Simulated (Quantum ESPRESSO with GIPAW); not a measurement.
# 17O and 25Mg NMR of MgO (Periclase), calculated

Wanted: NMR shieldings for each site of MgO (Periclase).

Program: Quantum ESPRESSO with GIPAW 8.0dev (patched build). Level of theory: DFT, PBEsol, plane-wave PAW (pslibrary 1.0.0 recipes), scalar-relativistic, GIPAW; a patched development version of the program. Results are calculated unless marked as measured.

The database entry behind the starting cell differs from later determinations by our own check (about 0.1 % long), so it need not match the best structure at ambient conditions.

### Step 1. Set-up

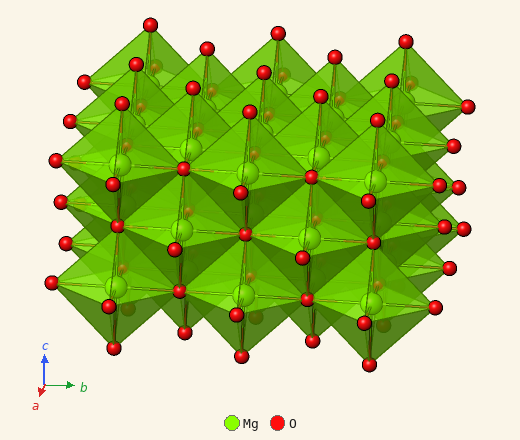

The cell as given, slightly off an axis (magnesium green, oxygen red). 2×2×1 cells are drawn. This picture shows the conventional cell, with its axes. Some periodic images of atoms are drawn too.

The cell is an entry of the Crystallography Open Database; it need not be the form that is stable at ambient conditions.

### Step 2. The SCF step

GIPAW is a response on top of the ground state, so the wavefunctions come first. Their errors pass straight into the induced current, hence the tight threshold. No empty states are asked for: the response is solved without them. The mesh has a spacing of 0.33 Å⁻¹ at most. The PAW files were made with ld1.x from the pslibrary 1.0.0 recipes, with GIPAW reconstruction switched on.

scf.in

```
&control
  calculation = 'scf'
  prefix = 'x'
  outdir = './tmp/'
  pseudo_dir = './'
/
&system
  ibrav = 0
  nat = 2
  ntyp = 2
  ecutwfc = 65
  ecutrho = 390
  nbnd = 8
/
&electrons
  conv_thr = 1.0d-10
  mixing_beta = 0.7
  electron_maxstep = 100
/
ATOMIC_SPECIES
  Mg 24.305 Mg.pbesol-spnl-kjpaw_psl.1.0.0-gipaw.UPF
  O 15.999 O.pbesol-n-kjpaw_psl.1.0.0-gipaw.UPF
CELL_PARAMETERS angstrom
  0.00000000 2.10850000 2.10850000
  2.10850000 0.00000000 2.10850000
  2.10850000 2.10850000 0.00000000
ATOMIC_POSITIONS crystal
  Mg 0.00000000 0.00000000 0.00000000
  O 0.50000000 0.50000000 0.50000000
K_POINTS automatic
  8 8 8 0 0 0
```

Started as:

```console
$ mpirun -np 4 pw.x -nk 4 -in scf.in > scf.out
```

What it wrote:

```text
using ibrav=0 with symmetry is DISCOURAGED, use correct ibrav instead

     bravais-lattice index     =            0
     lattice parameter (alat)  =       5.6349  a.u.
     unit-cell volume          =     126.5166 (a.u.)^3
     number of atoms/cell      =            2
     number of atomic types    =            2
     number of electrons       =        16.00
     number of Kohn-Sham states=            8
     kinetic-energy cutoff     =      65.0000  Ry
     charge density cutoff     =     390.0000  Ry
     scf convergence threshold =      1.0E-10
     mixing beta               =       0.7000
     number of iterations used =            8  plain     mixing
     Exchange-correlation= SLA-PW-PSX-PSC
                           (   1   4  10   8   0   0   0)
[...]
Mg               10.00    24.30500     Mg( 1.00)
     O                 6.00    15.99900     O ( 1.00)

     48 Sym. Ops., with inversion, found
[...]
number of k points=    29
[...]
Dense  grid:    16457 G-vectors     FFT dimensions: (  36,  36,  36)

     Smooth grid:     8873 G-vectors     FFT dimensions: (  30,  30,  30)

     Check: negative core charge=   -0.000025

     Initial potential from superposition of free atoms

     starting charge      15.9991, renormalised to      16.0000
     Starting wfcs are    9 randomized atomic wfcs

     Self-consistent Calculation

     iteration #  1     ecut=    65.00 Ry     beta= 0.70
     Davidson diagonalization with overlap
     ethr =  1.00E-02,  avg # of iterations =  1.4

     total energy              =    -181.55329298 Ry
     estimated scf accuracy    <       0.57738327 Ry

     iteration #  2     ecut=    65.00 Ry     beta= 0.70
     Davidson diagonalization with overlap
     ethr =  3.61E-03,  avg # of iterations =  4.4

     total energy              =    -181.82885943 Ry
     estimated scf accuracy    <       0.77002735 Ry

     iteration #  3     ecut=    65.00 Ry     beta= 0.70
     Davidson diagonalization with overlap
     ethr =  3.61E-03,  avg # of iterations =  2.0

     total energy              =    -181.76301428 Ry
     estimated scf accuracy    <       0.16844282 Ry

[...]
total energy              =    -181.94336402 Ry
[...]
iteration # 34     ecut=    65.00 Ry     beta= 0.70
     Davidson diagonalization with overlap
     ethr =  8.93E-12,  avg # of iterations =  1.2

     total energy              =    -181.94336401 Ry
     estimated scf accuracy    <          3.6E-09 Ry

     iteration # 35     ecut=    65.00 Ry     beta= 0.70
     Davidson diagonalization with overlap
     ethr =  8.93E-12,  avg # of iterations =  4.2

     End of self-consistent calculation
     [one-electron energies left out]

!    total energy              =    -181.94336402 Ry
     total all-electron energy =      -550.090056 Ry
     estimated scf accuracy    <          8.8E-13 Ry

     The total energy is the sum of the following terms:
     one-electron contribution =     -88.12091684 Ry
     hartree contribution      =      49.25490452 Ry
     xc contribution           =     -24.89632414 Ry
     ewald contribution        =     -94.65573450 Ry
     one-center paw contrib.   =     -23.52529305 Ry

     convergence has been achieved in  35 iterations
[...]
JOB DONE.
```

Run time: 6.5 s. Hardware: 4 MPI ranks of Arm Neoverse V2, shared host; peak memory 0.2 GiB.

It converged in 35 cycles to an estimated accuracy of 9e-13 Ry, on 29 irreducible k-points.

### Step 3. Shieldings

The job finds the current that a weak uniform field induces (applied as a long wave, q_gipaw) and the field that this current makes at each nucleus. On atoms with p or d valence electrons much of the paramagnetic part arises close to the nucleus, where the PAW partial waves rebuild the true states. pawproj makes the reconstruction use the PAW data sets' own projectors.

nmr.in

```
&inputgipaw
  job = 'nmr'
  prefix = 'x'
  tmp_dir = './tmp/'
  restart_mode = 'from_scratch'
  verbosity = 'low'
  q_gipaw = 0.01
  spline_ps = .true.
  conv_threshold = 1.0d-11
  use_nmr_macroscopic_shape = .false.
  pawproj(1) = .true.
  pawproj(2) = .true.
/
```

Started as:

```console
$ mpirun -np 4 gipaw.x -in nmr.in > nmr.out
```

What it wrote:

```text
[banner, memory and clock lines left out]
[a note of our patched build left out]

     Parallelizing q-star over 1 images

     IMPORTANT: XC functional enforced from input :
     Exchange-correlation= PBESOL
                           (   1   4  10   8   0   0   0)
     Any further DFT definition will be discarded
     Please, verify this is what you really want

     Check: negative core charge=   -0.000025
[...]
alpha_pv=    143.7896 eV

     spline_ps is .false., expect some extrapolation errors

     q-space interpolation up to    78.00 Rydberg

     GIPAW job: nmr
     NMR macroscopic correction: no
[...]
Computing the magnetic susceptibility     isolve=0    ethr=  0.1000E-10
     Starting from scratch
     k-point #    1 of    29      pool #  1    cpu time:       0.4
[...]
End of magnetic susceptibility calculation

     f-sum rule (1st term):
           -11.8442          0.0000          0.0000
             0.0000        -11.8442          0.0000
             0.0000          0.0000        -11.8442

     f-sum rule (2nd term):
            -0.3016          0.0000          0.0000
             0.0000         -0.3016          0.0000
             0.0000          0.0000         -0.3016

     f-sum rule (should be   -12.1450):
           -12.1458          0.0000          0.0000
             0.0000        -12.1458          0.0000
             0.0000          0.0000        -12.1458

[... susceptibilities left out ...]
     Contributions to the NMR chemical shifts: -------------------------------

     Macroscopic shape contribution in ppm:                    0.00
             0.0000          0.0000          0.0000
             0.0000          0.0000          0.0000
             0.0000          0.0000          0.0000

     Core contribution in ppm:

     Atom  1  Mg  pos: (  0.000000  0.000000  0.000000)  core sigma:         412.20
     Atom  2  O   pos: (  0.707107  0.707107  0.707107)  core sigma:         270.50

     Bare contribution in ppm:

     Atom  1  Mg  pos: (  0.000000  0.000000  0.000000)  bare sigma:          91.28
[...]
Atom  2  O   pos: (  0.707107  0.707107  0.707107)  bare sigma:          48.06
[...]
Diamagnetic contribution in ppm:

     Atom  1  Mg  pos: (  0.000000  0.000000  0.000000)  dia sigma:         168.24
[...]
Atom  2  O   pos: (  0.707107  0.707107  0.707107)  dia sigma:          17.76
[...]
Paramagnetic contribution in ppm:

     Atom  1  Mg  pos: (  0.000000  0.000000  0.000000)  para sigma:         220.14
[...]
Atom  2  O   pos: (  0.707107  0.707107  0.707107)  para sigma:          56.89
[...]
Paramagnetic US occ-occ contribution in ppm:

     Atom  1  Mg  pos: (  0.000000  0.000000  0.000000)  para_oo sigma:          -1.10
[...]
Atom  2  O   pos: (  0.707107  0.707107  0.707107)  para_oo sigma:          -2.20
[...]
Paramagnetic US L_R Q_R contribution in ppm:

     Atom  1  Mg  pos: (  0.000000  0.000000  0.000000)  para_lq sigma:        -364.95
[...]
Atom  2  O   pos: (  0.707107  0.707107  0.707107)  para_lq sigma:        -211.11
[...]
Total NMR chemical shifts in ppm: ---------------------------------------
     (adopting the Simpson convention for anisotropy and asymmetry)-----------

     Atom  1  Mg  pos: (  0.000000  0.000000  0.000000)  Total sigma:         525.83
           525.8250         -0.0000         -0.0000
             0.0000        525.8250         -0.0000
            -0.0000         -0.0000        525.8250

     Mg      1    anisotropy:      0.00    eta:    0.0000
[...]
Atom  2  O   pos: (  0.707107  0.707107  0.707107)  Total sigma:         179.90
           179.9047         -0.0000         -0.0000
            -0.0000        179.9047         -0.0000
            -0.0000         -0.0000        179.9047

     O       2    anisotropy:      0.00    eta:    0.0000
[...]
```

Run time: 34 s. Hardware: 4 MPI ranks; peak memory 0.19 GiB; 2.3 min of CPU time.

The f-sum rule is met to 8.0e-4 of 12.1 (0.007 %). Converged shieldings require that this miss be small, but a small miss does not prove them.

From the symmetric part of each tensor, with principal values σ11 ≤ σ22 ≤ σ33: σ_iso is their mean, the span is σ33 − σ11 and the skew 3(σ_iso − σ22)/span. (gipaw.x prints an anisotropy in another convention.)

```csv
site,atom no.,atoms in cell,σ_iso (ppm),span (ppm),skew
Mg,1,1,525.8,0.0,-
O,2,1,179.9,0.0,-
```

The macroscopic shape term is switched off. For a spherical sample the valence susceptibility of this run would add about 12 ppm to every site, a rough estimate, since the susceptibility converges slowly and lacks part of the PAW terms. Differences within the crystal don't depend on it, but shieldings of different compounds can't be compared to better than a few ppm without it.

Mg and O sit on cubic site symmetry, where the tensor must be isotropic.

### Step 4. Sites, surroundings and shifts

A shielding is counted from the bare nucleus and a shift from a reference compound, with the opposite sign. A fitted line does better than one reference, as its slope takes up part of the functional's error.

Reference lines, from the same functional and files: 17O: δ = (256.2 − σ) / 1.079, zero at liquid water, fitted to 4 measured values, from Al2O3, Li2H2SO5 and SiO2, with a scatter of 4.3 ppm r.m.s. (this compound left out) (BaO, BaTiO3, CaO and SrO fall off this line, as semilocal functionals put their cations' empty d or f shells too low, and are left out), with σ taken with the shape term of a sphere (11.8 ppm here). Kinds of site that fitted badly were split off after the misses were seen, so the scatter is that of the points kept.

Covalently bonded atoms count as neighbours within 1.18 times the sum of their radii. Otherwise a cation's neighbours lie within 1.2 times its shortest bond (1.3 for large cations, each anion's radius taken off where they differ), and an anion's are the cations that count it.

```csv
site,atom no.,atoms in cell,surroundings,bonds (Å),δ_iso (ppm)
Mg,1,1,MgO6,2.108,-
O,2,1,bound to Mg6,2.108,59.8
```

### Step 5. What came out

* 17O shift: 59.8 ppm
* 25Mg shielding without shape term: 525.8 ppm

**Reading.** 17O has one site (bound to Mg6), with isotropic shift 59.8 ppm. No sound run at another cutoff or mesh is at hand, so convergence rests on the f-sum rule and on experience with these files. This build of gipaw.x prints that it is not audited and that its numbers are no references by themselves. It also reports spline_ps as false although the input sets it; why was not traced. pw.x warned of eigenvalues not converged in some cycles of 1 ground-state run, which then met the threshold.

[Banner, clock, file and message-heading lines were taken out of the pw.x and gipaw.x logs.]

[Logs are printed without paths, hosts, clocks, repeated set-up lines and the standing remarks that a program may print on its own settings, such as how far it seeks lower states.]

[Hosts, paths, dates, database ids (printed as entryN), source tags and the programs' standing remarks are cut or masked in the printed files.]

[Where no reference line passes its bar on scatter, no shift is given, so a measured shift of this compound may stand uncompared.]
